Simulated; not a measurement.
## Geometry relaxation, with input and output: Ni₃Ge (part 1 of 2)

The run: geometry relaxation of Ni₃Ge (Pm-3m, 8 atoms in the cell). Method and program: DFT PBE, scalar-relativistic, plane waves, PAW, spin-polarised.

The structure derives from a Materials Project entry. It belongs to a series of runs on one base structure; here: 0 of 6 Ni sites taken by Cd, cell and atoms relaxed. Figures and captions count atoms from 1; the log counts them from 0 in places.

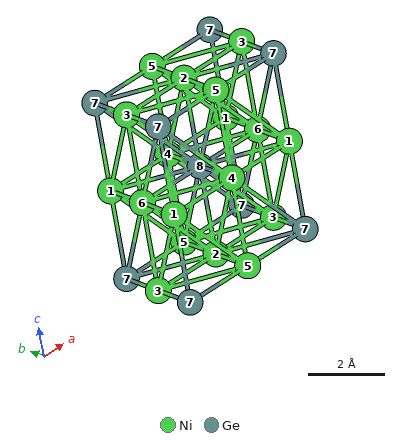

Fig. 1: The starting structure (ball-and-stick view of the cell of the calculation, seen slightly off an axis; atoms are numbered from 1 in the order of the input). Near neighbours in the crystal (not all of them lie inside the picture): Ni has 4 Ge at 2.53 Å and 8 Ni at 2.53 Å; Ge has 12 Ni at 2.53 Å.

Input
```yaml
crystal:
  lattice:
    - [-3.5779172051, 3.5779172051, 0.0]
    - [0.0, 3.5779172051, -3.5779172051]
    - [-3.5779172051, 0.0, -3.5779172051]
  atoms:
    - { symbol: Ni, position: [0.0, 0.0, 0.5], spin: 2.0 }
    - { symbol: Ni, position: [0.5, 0.5, 0.0], spin: 2.0 }
    - { symbol: Ni, position: [0.0, 0.5, 0.0], spin: 2.0 }
    - { symbol: Ni, position: [0.5, 0.0, 0.5], spin: 2.0 }
    - { symbol: Ni, position: [0.5, 0.0, 0.0], spin: 2.0 }
    - { symbol: Ni, position: [0.0, 0.5, 0.5], spin: 2.0 }
    - { symbol: Ge, position: [0.0, 0.0, 0.0] }
    - { symbol: Ge, position: [0.5, 0.5, 0.5] }
basis:
  ecutwfc: 420
kpoints:
  mp_grid: { grid: [8, 8, 8] }
hamiltonian:
  xc: pbe
scf:
  occupations: { method: gaussian, width: 0.1 }
output:
  forces: true
  stress: true
  eigenvalues: true
  populations: true
magnetization:
  spin_polarized: true
relax:
  adjacent_minimum: "off"
  f_tol: 0.015
  max_steps: 60
  cell: { stress_tol: 0.15 }
```

Run on 1 thread of Intel Xeon (Sapphire Rapids), 32 GiB of memory available, shared host.

Launched with:
```bash
dft run input.yaml --threads 1 --pin off --max-ram 2560MiB --backend cpu --events-out ev --progress --plain --runs-dir out
```

Log
```
Engine: dft, x86_64-unknown-linux-gnu
Pseudopotentials: kind: paw
Pseudopotential: Ni, paw, valence charge 18, recommended cutoff 420 eV (normal), Ni.paw
Pseudopotential: Ge, paw, valence charge 14, recommended cutoff 420 eV (normal), Ge.paw
Functional definition: PBE
  parameter kappa = 0.804
  parameter beta = 0.06672455060314922
  exchange = pbe_x(kappa = kappa, mu = beta*pi^2/3)
  correlation = pbe_c(beta = beta)
Crystal: 8 atoms, lattice volume = 91.605 Å³
Basis set: ecut = 420 eV, 1807 PW (Γ), exchange–correlation on 72×72×72 points (8 copies of the dense FFT grid, shifted against one another)
Bands: 89, of which v1, the nominal top of the filled ones, is band 68 counted from 1 (67 counted from 0)
Symmetry: 96 space group operations
Space group: Pm-3m (ITA 221), of the structure as read, at distance tolerance 4.5e-5 Å
Magnetic group: BNS 221.92 (UNI 1594), of the structure as read, at distance tolerance 4.5e-5 Å
k-points: 29 of 512
Non-local potential: Ni, projectors of the file, l = 0: 3, l = 1: 2, l = 2: 3, l = 3: 1
Non-local potential: Ge, projectors of the file, l = 0: 2, l = 1: 2, l = 2: 3, l = 3: 1
PAW form: soft (Blöchl's): semilocal exchange-correlation on the pseudo side does not see the compensation charge
PAW one-centre angular grid: Ni, 590 points (default); XC on 64 Gauss nodes
PAW one-centre angular grid: Ge, 590 points (default); XC on 64 Gauss nodes
Initial density: superposition of atomic densities (chi_scale 0.1, normalization cell)
Starting moments: Σ|m| = 12 μB on 6 of 8 sites
Initial wavefunctions: pseudopotential atomic-orbital guess
Functional: x = pbe(κ = 0.804, μ = 0.2195149727645171), c = pbe(β = 0.06672455060314922)
iter 1 solved again at ethr=1.88e-3 eV; its pass at ethr=3.10e-3 eV (dr2=2.56e0 eV) is discarded
SCF iter   1: F=—  HF=-43618.665842 eV  |F-HF|=—  |Δ(HF+E_count)|=         —  Δρ=1.01e-1 (↑1.01e-1 ↓5.44e-2)  dr2=2.56e0  dr2_m=4.52e0  M=6.781 μB ∫|m|=7.724 μB  β_m=0.30  ethr=1.88e-3  ⟨swp⟩=1.6  Hψ=22585  notcnv=0
Mixer restart at iter 1: flushing history
preconditioner: auto → Kerker (q_TF=auto, 2.914 Å⁻¹)  [metal: Δε(μ)=0.010 eV  Ē_g=14.870 eV  σ=0.100 eV  W_gap=0.06  n_scr=50 (ndim 8)  ℏωp=36.4 eV  f_vac=0.000  D(μ)=9.77/eV (n_scr^D=136)]
spin=Collinear: Kerker preconditioning applied to the charge; magnetization (m = ρ↑ − ρ↓) channel mixes plain (no charge-response kernel on spin).
SCF iter   2: F=—  HF=-43619.918596 eV  |F-HF|=—  |Δ(HF+E_count)|=    1.25e0  Δρ=8.77e-2 (↑6.50e-2 ↓8.77e-2)  dr2=8.03e-1  dr2_m=4.71e0  M=5.615 μB ∫|m|=6.735 μB  β_m=0.65  ethr=1.88e-3  ⟨swp⟩=2.1  Hψ=7836  notcnv=0
SCF iter   3: F=—  HF=-43626.299474 eV  |F-HF|=—  |Δ(HF+E_count)|=    6.38e0  Δρ=8.07e-2 (↑4.27e-2 ↓8.07e-2)  dr2=1.55e0  dr2_m=3.11e0  M=4.203 μB ∫|m|=5.371 μB  β_m=0.24  ethr=5.90e-4  ⟨swp⟩=2.3  Hψ=8173  notcnv=0  defer=670
SCF iter   4: F=—  HF=-43628.668987 eV  |F-HF|=—  |Δ(HF+E_count)|=    2.37e0  Δρ=4.82e-2 (↑3.95e-2 ↓4.82e-2)  dr2=4.36e-1  dr2_m=1.58e0  M=3.435 μB ∫|m|=4.505 μB  β_m=0.57  ethr=5.90e-4  ⟨swp⟩=2.5  Hψ=7461  notcnv=0  defer=670
SCF iter   5: F=—  HF=-43630.274190 eV  |F-HF|=—  |Δ(HF+E_count)|=    1.61e0  Δρ=3.13e-2 (↑3.13e-2 ↓1.40e-2)  dr2=3.58e-1  dr2_m=2.98e-1  M=0.820 μB ∫|m|=1.520 μB  β_m=0.82  ethr=3.20e-4  ⟨swp⟩=2.8  Hψ=9690  notcnv=0  defer=709
SCF iter   6: F=—  HF=-43630.361730 eV  |F-HF|=—  |Δ(HF+E_count)|=   8.75e-2  Δρ=2.72e-2 (↑2.36e-2 ↓2.72e-2)  dr2=1.35e0  dr2_m=5.12e-2  M=-0.099 μB ∫|m|=0.119 μB  β_m=0.91  ethr=2.63e-4  ⟨swp⟩=2.0  Hψ=8636  notcnv=0  defer=719
SCF iter   7: F=—  HF=-43630.579456 eV  |F-HF|=—  |Δ(HF+E_count)|=         —  Δρ=9.69e-3 (↑2.28e-3 ↓9.69e-3)  dr2=6.72e-2  dr2_m=2.27e-2  M=0.046 μB ∫|m|=0.079 μB  β_m=0.91  ethr=2.63e-4  ⟨swp⟩=2.1  Hψ=8613  notcnv=0  defer=716
Mixer restart at iter 7: flushing history
SCF iter   8: F=—  HF=-43630.614927 eV  |F-HF|=—  |Δ(HF+E_count)|=   3.55e-2  Δρ=7.02e-3 (↑6.81e-3 ↓7.02e-3)  dr2=8.10e-2  dr2_m=1.22e-4  M=0.028 μB ∫|m|=0.046 μB  β_m=0.72  ethr=4.94e-5  ⟨swp⟩=2.0  Hψ=9564  notcnv=0  defer=718
SCF iter   9: F=—  HF=-43630.582066 eV  |F-HF|=—  |Δ(HF+E_count)|=   3.29e-2  Δρ=3.50e-3 (↑2.96e-3 ↓3.50e-3)  dr2=2.74e-2  dr2_m=1.83e-4  M=0.025 μB ∫|m|=0.040 μB  β_m=0.61  ethr=4.94e-5  ⟨swp⟩=2.0  Hψ=9619  notcnv=0  defer=719
SCF iter  10: F=—  HF=-43630.577143 eV  |F-HF|=—  |Δ(HF+E_count)|=   4.92e-3  Δρ=8.22e-4 (↑8.22e-4 ↓6.87e-4)  dr2=2.51e-3  dr2_m=4.82e-5  M=0.018 μB ∫|m|=0.029 μB  β_m=0.59  ethr=2.01e-5  ⟨swp⟩=2.0  Hψ=6659  notcnv=0  defer=721
SCF iter  11: F=—  HF=-43630.576567 eV  |F-HF|=—  |Δ(HF+E_count)|=   5.77e-4  Δρ=3.73e-4 (↑3.73e-4 ↓3.63e-4)  dr2=2.89e-4  dr2_m=8.28e-5  M=0.012 μB ∫|m|=0.020 μB  β_m=0.80  ethr=1.84e-6  ⟨swp⟩=2.0  Hψ=6438  notcnv=0  defer=721
SCF iter  12: F=—  HF=-43630.576514 eV  |F-HF|=—  |Δ(HF+E_count)|=   5.27e-5  Δρ=1.83e-4 (↑5.81e-5 ↓1.83e-4)  dr2=3.14e-5  dr2_m=3.74e-6  M=0.003 μB ∫|m|=0.006 μB  β_m=0.84  ethr=2.12e-7  ⟨swp⟩=2.1  Hψ=6954  notcnv=0  defer=721
SCF iter  13: F=—  HF=-43630.576508 eV  |F-HF|=—  |Δ(HF+E_count)|=   6.04e-6  Δρ=9.51e-5 (↑9.51e-5 ↓2.64e-5)  dr2=7.46e-6  dr2_m=1.22e-6  M=0.002 μB ∫|m|=0.003 μB  β_m=0.92  ethr=2.31e-8  ⟨swp⟩=2.0  Hψ=6906  notcnv=0  defer=721
SCF iter  14: F=—  HF=-43630.576508 eV  |F-HF|=—  |Δ(HF+E_count)|=   2.18e-7  Δρ=1.69e-5 (↑1.69e-5 ↓9.13e-6)  dr2=6.55e-8  dr2_m=1.15e-7  M=0.000 μB ∫|m|=0.001 μB  β_m=0.90  ethr=5.49e-9  ⟨swp⟩=1.6  Hψ=5890  notcnv=0  defer=721
SCF iter  15: F=—  HF=-43630.576508 eV  |F-HF|=—  |Δ(HF+E_count)|=   7.90e-8  Δρ=6.85e-6 (↑6.85e-6 ↓1.23e-6)  dr2=2.57e-8  dr2_m=1.10e-8  M=0.000 μB ∫|m|=0.000 μB  β_m=0.95  ethr=4.82e-11  ⟨swp⟩=2.0  Hψ=9104  notcnv=0  defer=721
SCF iter  16: F=—  HF=-43630.576508 eV  |F-HF|=—  |Δ(HF+E_count)|=   8.05e-9  Δρ=2.32e-6 (↑2.32e-6 ↓7.86e-7)  dr2=5.96e-9  dr2_m=5.62e-10  M=0.000 μB ∫|m|=0.000 μB  β_m=0.98  ethr=1.89e-11  ⟨swp⟩=2.3  Hψ=7496  notcnv=0  defer=721
SCF iter  17: F=-43630.576508 eV  HF=-43630.576508 eV  |F-HF|=1.21e-9  |Δ(HF+E_count)|=  2.18e-10  Δρ=7.65e-7 (↑7.65e-7 ↓6.34e-7)  dr2=1.28e-9  dr2_m=3.85e-12  M=0.000 μB ∫|m|=0.000 μB  ethr=4.38e-12  ⟨swp⟩=7.9  Hψ=21983  notcnv=0
WARN: the starting moments were not kept: the SCF closed with an absolute magnetisation of 9.9e-6 μB, where they sum to 12 μB in size (6 sites). That is at most 0.1 of that sum. Measured as dr2_m measures the in/out step, that magnetisation stands 3.5e-11 eV from none, at or under the dr2_threshold of 1.0e-7 eV: it is no larger than a step whose dr2_m would equal this threshold. The system may hold no moment; this SCF shows only that its start led to no more than that. To try another start: raise the starting moments (crystal.atoms[].spin, magnetization.per_species, magnetization.initial_magnetization, or on a non-collinear deck that types none of these the spinor_matrix: blocks that start its atoms; where the total moment is fixed, keep their sum and leave initial_magnetization as it is; typed ones take the place of any that the run laid by itself, positive ones on a crystal's lanthanoids without a Hubbard term where scf.initial_density.shell_occupations: [] is typed) or, if the notice of its spin-set hold's release reads "site moments contracting" or "site moments show no strong build", lengthen the hold (scf.mixing.spin_hold: { on: { confirm: 4 } }). Each may lead to a state that holds a moment. A second SCF, from the converged charge density, with the starting moments and any scf.initial_density.shell_occupations laid on it anew, would have followed, and was not run: the deck does not ask for one (magnetization.retry_lost_moments is false, the default). To let it run, set magnetization.retry_lost_moments: true and run the deck again, where that key's refused combinations let it; where memory then withholds it, that run's warning says so.
SCF 1 converged in 17 iterations: F = -43630.576508 eV  dr2 = 1.28e-9
  greatest PAW one-centre occupation: 1.001 electrons in one spin orbital (limit 2), on the Ni atom at site 1 (counted from 0), in its partial waves of l = 1
relax step   1: F+E_penalty+E_count = -43630.57650768 eV  Δ(F+E_penalty+E_count) = +0.000e0 eV  max|allowed force component| = 4.967e-28 eV/Å  Δτ_max = 0.0000 Å  P = +0.009 GPa  Ω = 91.605 Å³  (17 SCF iters, dr2 threshold 1.00e-7 eV, accepted)
Initial density: handed on by an earlier stage of this run
Starting moments: Σ|m| = 12 μB on 6 of 8 sites; this step starts from the density that it was given
Initial wavefunctions: pseudopotential atomic-orbital guess (no wavefunctions were taken with the density)
iter 1 solved again at ethr=1.79e-8 eV; its pass at ethr=3.10e-3 eV (dr2=2.44e-5 eV) is discarded
SCF iter   1: F=—  HF=-43630.576514 eV  |F-HF|=—  |Δ(HF+E_count)|=         —  Δρ=2.83e-7 (↑2.83e-7 ↓1.46e-7)  dr2=7.76e-11  dr2_m=1.53e-11  M=0.000 μB ∫|m|=0.000 μB  β_m=0.65  ethr=1.79e-8  ⟨swp⟩=3.3  Hψ=32509  notcnv=0
eigensolver tolerance schedule: the retry pair's looser diagonalisation over-reported the residual by 314330.10 of it (diagonalisation noise at an unbounded share of the residual, at the tolerance the schedule requests for it); recorded, not acted on — ethr = c·dr2/N_el stays at c = 1.0e-1
preconditioner: auto → Kerker (q_TF=auto, 2.332 Å⁻¹)  [metal: Δε(μ)=0.020 eV  Ē_g=15.455 eV  σ=0.100 eV  W_gap=0.11  n_scr=14 (ndim 8)  ℏωp=36.4 eV  f_vac=0.000  D(μ)=4.45/eV (n_scr^D=50)]
spin=Collinear: Kerker preconditioning applied to the charge; magnetization (m = ρ↑ − ρ↓) channel mixes plain (no charge-response kernel on spin).
SCF iter   2: F=—  HF=-43630.576508 eV  |F-HF|=—  |Δ(HF+E_count)|=   6.00e-6  Δρ=2.60e-7 (↑2.60e-7 ↓8.86e-8)  dr2=8.96e-11  dr2_m=7.36e-12  M=0.000 μB ∫|m|=0.000 μB  β_m=0.30  ethr=1.00e-12  ⟨swp⟩=3.2  Hψ=12373  notcnv=0
SCF iter   3: F=-43630.576508 eV  HF=-43630.576508 eV  |F-HF|=1.38e-10  |Δ(HF+E_count)|=  2.91e-11  Δρ=2.64e-7 (↑2.64e-7 ↓1.87e-7)  dr2=1.63e-10  dr2_m=1.41e-12  M=0.000 μB ∫|m|=0.000 μB  ethr=1.00e-12  ⟨swp⟩=4.1  Hψ=17205  notcnv=0
the starting moments were not kept: the SCF closed with an absolute magnetisation of 6.1e-6 μB, where they sum to 12 μB in size (6 sites). That is at most 0.1 of that sum. Measured as dr2_m measures the in/out step, that magnetisation stands 1.3e-11 eV from none, at or under the dr2_threshold of 7.2e-10 eV: it is no larger than a step whose dr2_m would equal this threshold.
SCF 2 converged in 3 iterations: F = -43630.576508 eV  dr2 = 1.63e-10
  greatest PAW one-centre occupation: 1.001 electrons in one spin orbital (limit 2), on the Ni atom at site 5 (counted from 0), in its partial waves of l = 1
relax step   2: F+E_penalty+E_count = -43630.57650769 eV  Δ(F+E_penalty+E_count) = -9.022e-10 eV  max|allowed force component| = 3.321e-28 eV/Å  Δτ_max = 0.0000 Å  P = +0.009 GPa  Ω = 91.605 Å³  stress off target by 8.89e-3 GPa  SCF on the basis re-selected at this cell (its energy is not comparable with the rows above)  (3 SCF iters)
```

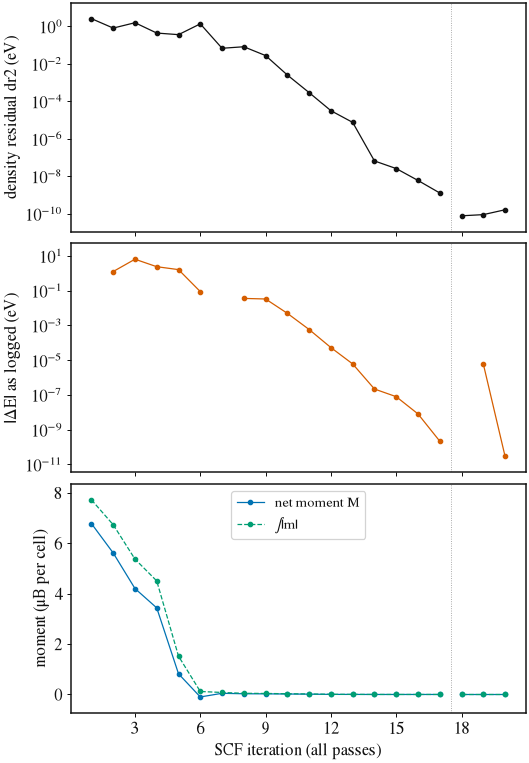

Fig. 2: Convergence of the self-consistent field: density residual dr2, size of the energy change and magnetic moment against the SCF iteration. The dotted lines part the SCF passes of the relaxation: geometry steps, rejected trials and re-solves on a re-selected basis. The passes take 17 and 3 iterations. The net moment goes from 6.8 to 0.0 μB per cell, and ∫|m| falls to zero.

```
basis re-selected at this cell: Δ(F+E_penalty+E_count) = -9.022e-10 eV, ΔP = +0.000 GPa vs the last step (what re-selecting the basis moved, of the pressure what is left beyond the Pulay correction that the steps carried, after the strain that the cell walked since its last selection, with what the two solves' SCF thresholds leave and, on support functions, any second-order correction that the steps lacked; it is no measure of the basis error at this ecutwfc). This SCF's stress stands 8.89e-3 GPa from its target on what of the cell is left free (relax.cell.stress_tol is 1.50e-1 GPa) and its largest allowed force component is 3.32e-28 eV/Å (relax.f_tol is 1.50e-2 eV/Å): within both
SCF converged after 3 iterations
Magnetization: 0.0000 μB (68.0000 up, 68.0000 down)
Absolute magnetization: 0.0000 μB (∫|ρ↑−ρ↓|, with the PAW one-centre terms)
Spin contamination: 0.0000 ħ² per cell (⟨S²⟩ above its minimum at these occupations)
Per-site moments (μB) at R_I (Å): [(7.878418219963882e-7, 1.0436124262782192), (7.878418217921637e-7, 1.0436124262782192), (7.878418218856691e-7, 1.0436124262782192), (7.878418220074239e-7, 1.0436124262782192), (7.878418220578674e-7, 1.0436124262782194), (7.878418218978777e-7, 1.0436124262782194), (-7.773939494085433e-8, 1.0436124262782196), (-7.773939530281609e-8, 1.0436124262782196)]
Free energy (F): -43630.576508 eV
Harris-Foulkes:  -43630.576508 eV  (|F-HF|=1.38e-10)
Internal energy: -43630.554249 eV  (E = F + TS)
E sigma→0 (E₀):  -43630.565378 eV
```

Timing: the PBE cell relaxation behind this (8 atoms in its input) took 63 s of wall time on one thread of Intel Xeon Platinum 8488C (Sapphire Rapids). The machine was shared with other jobs. The program was a development build.
